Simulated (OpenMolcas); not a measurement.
# Multiconfigurational calculation, with input and output: Ni²⁺

Ni²⁺, among 2 point charges of −2 e at 2.13 Å, linear (D∞h), whose field is part of the energies. Computed at this level: state-averaged CASSCF, active space 8 electrons in the shell 3d, basis ANO-RCC-VDZP, DKH2 scalar Hamiltonian, spin-orbit coupling by RASSI with atomic mean-field integrals (OpenMolcas).

Input file:
```
&GATEWAY
Coord
1

Ni 0.0 0.0 0.0
Basis=ANO-RCC-VDZP
Group=XYZ
NoMove
AngMom=0.0 0.0 0.0
AMFI
XField
1 Angstrom 0
0.000000 0.000000 2.130000 -2.000000
&SEWARD
&RASSCF
FileOrb=start.orb
Symmetry=1
Spin=3
nActEl=8 0 0
Inactive=3 6
Ras2=5 0
CIRoot=10 10 1
SDav=10
CIMx=300
Iter=120 100
PrWF=0.3
OrbListing=Nothing
MaxOrb=0
>>> COPY $Project.JobIph JOB001
&RASSCF
FileOrb=start.orb
Symmetry=1
Spin=1
nActEl=8 0 0
Inactive=3 6
Ras2=5 0
CIRoot=15 15 1
SDav=15
CIMx=300
Iter=120 100
PrWF=0.3
OrbListing=Nothing
MaxOrb=0
>>> COPY $Project.JobIph JOB002
&RASSI
NrOfJobIphs=2 10 15
1 2 3 4 5 6 7 8 9 10
1 2 3 4 5 6 7 8 9 10 11 12 13 14 15
IphNames
JOB001
JOB002
EJob
SpinOrbit
DIPRint=1.0
SOCoupling=1000.0
Subsets=2
Property=9
'ANGMOM' 1 'ANGMOM' 2 'ANGMOM' 3 'MLTPL  1' 1 'MLTPL  1' 2 'MLTPL  1' 3
'AMFI' 1 'AMFI' 2 'AMFI' 3
SOProperty=3
'ANGMOM' 1 'ANGMOM' 2 'ANGMOM' 3
```

The file start.orb holds starting orbitals from an earlier step. A driver script formed the levels outside the program, from RASSI's spin-orbit matrix and the active-space energies, averaged over the components of each term or state.

Hardware: 1 thread of Arm Neoverse V2, 128 GiB of memory available, shared host.

Command:
```bash
OMP_NUM_THREADS=1 MOLCAS_MEM=1689 MOLCAS_PROJECT=a pymolcas a.inp > a.log  # once for each step of the input, in one work folder
```

Output (extracts):
```
--- SEWARD ---
Basis set label: NI.ANO-RCC...5S4P2D1F.

      Electronic valence basis set:
      ------------------
      Associated Effective Charge  28.000000 au
      Associated Actual Charge     28.000000 au
      Nuclear Model: Point charge

      Shell  nPrim  nBasis  Cartesian Spherical Contaminant
         s      21       5        X
         p      15       4        X
         d      10       2                 X
         f       6       1                 X
                  Relativistic Douglas-Kroll-Hess integrals:
                    - DKH order of Hamiltonian: 2
                    - DKH order of Properties : 0
                  Atomic mean-field integrals
--- RASSCF ---
Wave function specifications:
      -----------------------------

      Number of closed shell electrons          18
      Number of electrons in active shells       8
      Max number of holes in RAS1 space          0
      Max nr of electrons in RAS3 space          0
      Number of inactive orbitals                9
      Number of active orbitals                  5
      Number of secondary orbitals              20
      Spin quantum number                      1.0
      State symmetry                             1
Orbital specifications:
      -----------------------

      Symmetry species                           1   2
                                                ag  au
      Frozen orbitals                            0   0
      Inactive orbitals                          3   6
      Active orbitals                            5   0
      RAS1 orbitals                              0   0
      RAS2 orbitals                              5   0
      RAS3 orbitals                              0   0
      Secondary orbitals                         7  13
      Deleted orbitals                           0   0
      Number of basis functions                 15  19
      Number of CSFs                            10
      Number of root(s) required                10
      Iter CI   SX   CI       RASSCF       Energy    max ROT     max BLB   max BLB  Level Ln srch  Step   QN
          iter iter root      energy       change     param      element    value   shift minimum  type update
 Nr of preliminary CI iterations:   1
      Total energies have been shifted. Add                -1000.00 au
        1   1    7    0  -520.06305004    0.00E+00  -9.74E-02    6  13 1  3.75E-01*  0.00   0.00    SX    NO
        2   1    7    0  -520.09653240   -3.35E-02*  7.36E-02    5  11 2  2.88E-01*  0.05   0.00    SX    NO
        3   1    7    0  -520.10420218   -7.67E-03* -6.85E-02    6  12 2 -2.53E-01*  0.00   0.00    SX    NO
        4   1    7    0  -520.11124876   -7.05E-03*  6.56E-02    5  11 2  2.37E-01*  0.02   0.00    SX    NO
        5   1    7    0  -520.11188802   -6.39E-04* -2.81E-02    6  12 2 -2.32E-01*  0.00   0.51    LS   YES
        6   1    6    0  -520.15452771   -4.26E-02* -5.05E-03    5  12 1  2.97E-02*  0.00   1.15    QN   YES
        7   1    5    0  -520.15531407   -7.86E-04* -2.17E-03    6  13 1 -2.93E-03*  0.00   0.93    QN   YES
        8   1    5    0  -520.15532623   -1.22E-05* -1.07E-03    6   9 1  7.21E-04*  0.00   1.24    QN   YES
        9   1    5    0  -520.15532755   -1.33E-06*  1.90E-04    7  14 1  1.81E-04*  0.00   1.18    QN   YES
       10   1    4    0  -520.15532762   -6.25E-08* -5.76E-06    8  15 1  2.90E-05   0.00   1.07    QN   YES
       11   1    3    0  -520.15532762   -6.81E-10  -1.44E-06    6  13 1 -2.07E-06   0.00   1.07    QN   YES
      Convergence after 11 iterations
       12   1    3    0  -520.15532762   -6.82E-12  -1.44E-06    6  13 1 -6.07E-07   0.00   1.07    QN   YES
      Natural orbitals and occupation numbers for root  1
      sym 1:   1.925320   1.074680   2.000000   1.074680   1.925320
      Natural orbitals and occupation numbers for root  2
      sym 1:   2.000000   1.820017   1.179983   1.179983   1.820017
      Natural orbitals and occupation numbers for root  3
      sym 1:   1.179983   1.179983   1.820017   1.820017   2.000000
::    RASSCF root number  1 Total energy:  -1520.19388323
::    RASSCF root number  2 Total energy:  -1520.19306374
::    RASSCF root number  3 Total energy:  -1520.19306374
::    RASSCF root number  4 Total energy:  -1520.18258056
::    RASSCF root number  5 Total energy:  -1520.18258056
::    RASSCF root number  6 Total energy:  -1520.17072714
::    RASSCF root number  7 Total energy:  -1520.17072714
::    RASSCF root number  8 Total energy:  -1520.10324322
::    RASSCF root number  9 Total energy:  -1520.10324322
::    RASSCF root number 10 Total energy:  -1520.06016363
--- RASSCF ---
Wave function specifications:
      -----------------------------

      Number of closed shell electrons          18
      Number of electrons in active shells       8
      Max number of holes in RAS1 space          0
      Max nr of electrons in RAS3 space          0
      Number of inactive orbitals                9
      Number of active orbitals                  5
      Number of secondary orbitals              20
      Spin quantum number                      0.0
      State symmetry                             1
Orbital specifications:
      -----------------------

      Symmetry species                           1   2
                                                ag  au
      Frozen orbitals                            0   0
      Inactive orbitals                          3   6
      Active orbitals                            5   0
      RAS1 orbitals                              0   0
      RAS2 orbitals                              5   0
      RAS3 orbitals                              0   0
      Secondary orbitals                         7  13
      Deleted orbitals                           0   0
      Number of basis functions                 15  19
      Number of CSFs                            15
      Number of root(s) required                15
      Iter CI   SX   CI       RASSCF       Energy    max ROT     max BLB   max BLB  Level Ln srch  Step   QN
          iter iter root      energy       change     param      element    value   shift minimum  type update
 Nr of preliminary CI iterations:   1
      Total energies have been shifted. Add                -1000.00 au
        1   1    5    0  -520.07088829    0.00E+00   3.55E-03    7  14 1 -1.15E-02*  0.00   0.00    SX    NO
        2   1    6    0  -520.07093149   -4.32E-05* -3.14E-03    6  12 2 -1.23E-02*  0.00   0.00    SX    NO
        3   1    6    0  -520.07092333    8.15E-06* -3.32E-03    6  12 2  1.10E-02*  0.00   0.00    SX    NO
        4   1    6    0  -520.07091153    1.18E-05*  3.51E-03    6  12 2 -1.20E-02*  0.00   0.00    SX    NO
        5   1    6    0  -520.07089921    1.23E-05* -2.55E-03    6  12 2  1.25E-02*  0.00   0.49    SX   YES
        6   1    6    0  -520.07100582   -1.07E-04*  7.54E-04    6  12 2 -5.27E-03*  0.00   0.70    QN   YES
        7   1    4    0  -520.07102878   -2.30E-05* -5.59E-06    8  15 1  3.27E-05   0.00   1.01    QN   YES
        8   1    3    0  -520.07102878   -9.80E-10  -2.89E-06    6   9 1  2.63E-06   0.00   1.05    QN   YES
      Convergence after  8 iterations
        9   1    3    0  -520.07102878   -2.82E-11  -2.89E-06    6   9 1  1.14E-06   0.00   1.05    QN   YES
      Natural orbitals and occupation numbers for root  1
      sym 1:   2.000000   1.375415   1.624585   1.624585   1.375415
      Natural orbitals and occupation numbers for root  2
      sym 1:   1.375415   1.375415   1.624585   2.000000   1.624585
      Natural orbitals and occupation numbers for root  3
      sym 1:   1.839878   1.997597   0.325050   1.839878   1.997597
::    RASSCF root number  1 Total energy:  -1520.12028578
::    RASSCF root number  2 Total energy:  -1520.12028578
::    RASSCF root number  3 Total energy:  -1520.11956923
::    RASSCF root number  4 Total energy:  -1520.11420786
::    RASSCF root number  5 Total energy:  -1520.11420786
::    RASSCF root number  6 Total energy:  -1520.08462509
::    RASSCF root number  7 Total energy:  -1520.08352776
::    RASSCF root number  8 Total energy:  -1520.08352776
::    RASSCF root number  9 Total energy:  -1520.07803410
::    RASSCF root number 10 Total energy:  -1520.07803410
::    RASSCF root number 11 Total energy:  -1520.05761027
::    RASSCF root number 12 Total energy:  -1520.05761027
::    RASSCF root number 13 Total energy:  -1520.02829036
::    RASSCF root number 14 Total energy:  -1520.02829036
::    RASSCF root number 15 Total energy:  -1519.89732515
--- RASSI ---
SPIN-FREE ENERGIES:
  (Shifted by EMIN (a.u.) =      -1520.1938832264)

 SF State       Relative EMIN(au)   Rel lowest level(eV)    D:o, cm**(-1)      L_eff

     1             0.0000000000        0.0000000000              0.0000         2.9
     2             0.0008194866        0.0222993663            179.8565         2.9
     3             0.0008194866        0.0222993663            179.8565         2.9
     4             0.0113026629        0.3075611247           2480.6478         3.0
     5             0.0113026629        0.3075611247           2480.6478         3.0
     6             0.0231560819        0.6301090891           5082.1725         3.0
     7             0.0231560819        0.6301090891           5082.1725         3.0
    11             0.0735974446        2.0026884918          16152.7720         2.1
    12             0.0735974446        2.0026884918          16152.7720         2.1
    13             0.0743139947        2.0221868122          16310.0366         2.9
    14             0.0796753633        2.1680770838          17486.7210         2.8
    15             0.0796753633        2.1680770838          17486.7210         2.8
     8             0.0906400105        2.4664403342          19893.1829         1.2
     9             0.0906400105        2.4664403342          19893.1829         1.2
    16             0.1092581354        2.9730653230          23979.3890         3.3
    17             0.1103554645        3.0029251686          24220.2249         3.4
    18             0.1103554645        3.0029251686          24220.2249         3.4
    19             0.1158491302        3.1524154287          25425.9451         3.9
    20             0.1158491302        3.1524154287          25425.9451         3.9
    10             0.1337196005        3.6386956986          29348.0600         1.1
    21             0.1362729583        3.7081761031          29908.4573         4.0
    22             0.1362729583        3.7081761031          29908.4573         4.0
    23             0.1655928637        4.5060113724          36343.4327         4.0
    24             0.1655928637        4.5060113724          36343.4327         4.0
    25             0.2965580801        8.0697564616          65086.9753         0.1
     Dipole printing threshold changed to   1.00000000E+00
Eigenvalues of complex Hamiltonian:
   -----------------------------------
  (Shifted by EMIN (a.u.) =      -1520.1938832264)

 SO State       Relative EMIN(au)   Rel lowest level(eV)    D:o, cm**(-1)     J-value

     1            -0.0043761857        0.0000000000              0.0000         3.9
     2            -0.0037725373        0.0164261077            132.4855         3.8
     3            -0.0037725373        0.0164261077            132.4855         3.8
     4            -0.0017520676        0.0714058904            575.9273         3.2
     5            -0.0017520676        0.0714058904            575.9273         3.2
     6             0.0023668459        0.1834872368           1479.9244         2.9
     7             0.0035548945        0.2158156863           1740.6709         2.5
     8             0.0035548945        0.2158156863           1740.6709         2.5
     9             0.0062893372        0.2902236623           2340.8117         1.9
    10             0.0076820120        0.3281202725           2646.4685         2.7
    11             0.0076820120        0.3281202725           2646.4685         2.7
    12             0.0116705566        0.4366541002           3521.8528         2.5
    13             0.0116705566        0.4366541002           3521.8528         2.5
    14             0.0149979865        0.5271980805           4252.1393         2.2
    15             0.0149979865        0.5271980805           4252.1393         2.2
    16             0.0184382111        0.6208113624           5007.1813         1.5
    17             0.0184382111        0.6208113624           5007.1813         1.5
    18             0.0236398830        0.7623560663           6148.8163         1.5
    19             0.0236398830        0.7623560663           6148.8163         1.5
    20             0.0278284983        0.8763340953           7068.1111         1.3
    21             0.0278284983        0.8763340953           7068.1111         1.3
    22             0.0731596449        2.1098574327          17017.1478         1.2
    23             0.0731596449        2.1098574327          17017.1478         1.2
    24             0.0743338474        2.1418091096          17274.8555         2.9
    25             0.0791144565        2.2718961127          18324.0779         2.5
    26             0.0791144565        2.2718961128          18324.0779         2.5
    27             0.0900504141        2.5694786778          20724.2432         1.2
    28             0.0900504141        2.5694786778          20724.2432         1.2
    29             0.0910074132        2.5955199511          20934.2802         1.7
    30             0.0910074133        2.5955199513          20934.2802         1.7
    31             0.0918320593        2.6179597143          21115.2691         1.4
    32             0.0921531625        2.6266973768          21185.7431         1.2
    33             0.1094202614        3.0965590736          24975.4333         3.3
    34             0.1106781129        3.1307869574          25251.4998         3.3
    35             0.1106781129        3.1307869574          25251.4998         3.3
    36             0.1159992333        3.2755820196          26419.3507         3.4
    37             0.1159992333        3.2755820196          26419.3507         3.4
    38             0.1339927732        3.7652111835          30368.4762         1.4
    39             0.1339927732        3.7652111835          30368.4762         1.4
    40             0.1339984429        3.7653654635          30369.7206         1.6
    41             0.1363492967        3.8293354551          30885.6734         2.8
Weights of the five most important spin-orbit-free states for each spin-orbit state.

 SO State  Total energy (au)           Spin-free states, spin, and weights
 -------------------------------------------------------------------------------------------------------
    1        -0.004376       1 1.0  0.6012    3 1.0  0.1987    2 1.0  0.1987   13 0.0  0.0011   16 0.0  0.0003
    2        -0.003773       1 1.0  0.5047    3 1.0  0.3075    2 1.0  0.1687    5 1.0  0.0090    4 1.0  0.0090
    3        -0.003773       1 1.0  0.5047    2 1.0  0.3075    3 1.0  0.1687    4 1.0  0.0090    5 1.0  0.0090
    4        -0.001752       2 1.0  0.4657    3 1.0  0.4657    4 1.0  0.0371    5 1.0  0.0296   11 0.0  0.0004
    5        -0.001752       3 1.0  0.4657    2 1.0  0.4657    5 1.0  0.0371    4 1.0  0.0296   12 0.0  0.0004
    6         0.002367       2 1.0  0.5000    3 1.0  0.5000    9 1.0  0.0000    8 1.0  0.0000    1 1.0  0.0000
    7         0.003555       1 1.0  0.4914    3 1.0  0.4630    5 1.0  0.0214    4 1.0  0.0214    2 1.0  0.0021
    8         0.003555       1 1.0  0.4914    2 1.0  0.4630    4 1.0  0.0214    5 1.0  0.0214    3 1.0  0.0021
    9         0.006289       1 1.0  0.3975    2 1.0  0.2990    3 1.0  0.2990   13 0.0  0.0034   16 0.0  0.0009
   10         0.007682       5 1.0  0.4840    4 1.0  0.4840    7 1.0  0.0157    6 1.0  0.0157   22 0.0  0.0003
   11         0.007682       5 1.0  0.4840    4 1.0  0.4840    6 1.0  0.0157    7 1.0  0.0157   21 0.0  0.0003
   12         0.011671       5 1.0  0.9074    3 1.0  0.0335    2 1.0  0.0335    7 1.0  0.0119    6 1.0  0.0119
```

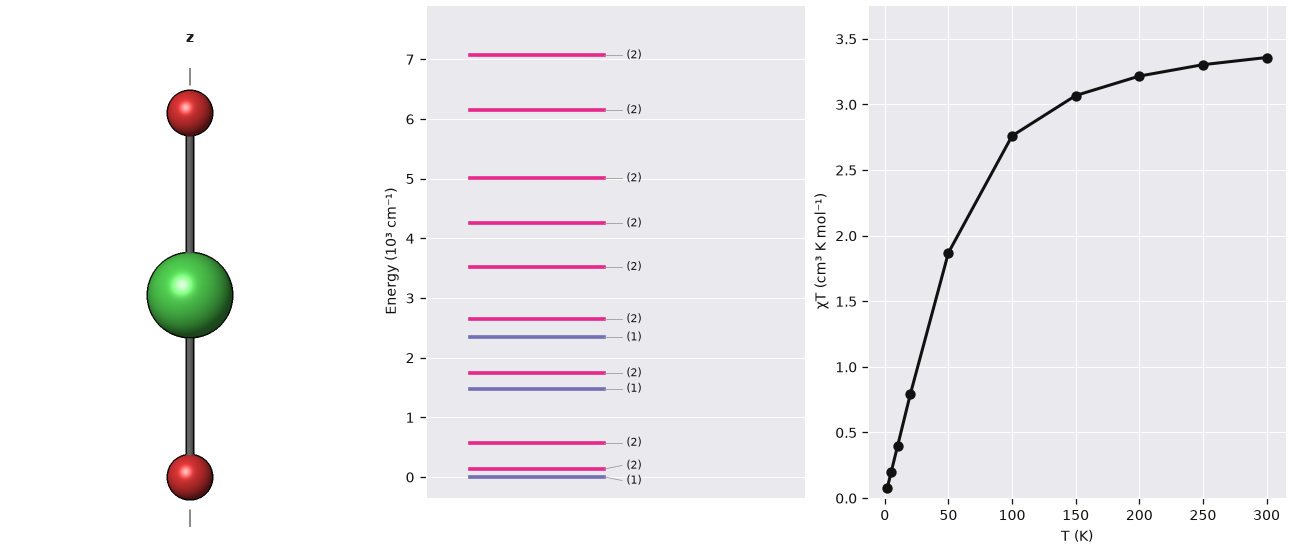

Ni²⁺ (3d⁸) among 2 point charges of −2 e at 2.13 Å, arranged as: linear (D∞h), with its levels and susceptibility. Labels give the representation in O, Td, D4 or D3 as the site allows (double group for half-integer spin) where it could be assigned and, in brackets, the degeneracy; spin-free states, where drawn, share the zero of the spin-orbit levels. Powder susceptibility by Van Vleck's formula. The ground level is non-degenerate, 100 % from states of spin multiplicity 3. The next level lies at 132 cm⁻¹. χT is 0.0789 cm³ K mol⁻¹ at 2 K and 3.36 at 300 K, an effective moment of 5.18 μB.

Summary:

```
                                 quantity                value
                                  outcome            converged
      energy of the lowest spin-free term  −1520.19388 hartree
    energy of the lowest spin-orbit level  −1520.19826 hartree
largest spread among components of a term             0.0 cm⁻¹
                                wall time                4.7 s
```

Remarks:

Without dynamic correlation the splittings between terms come out too large, often by 20 to 50 %. Caveats: point charges lack covalency, field too small at true ligand charges.
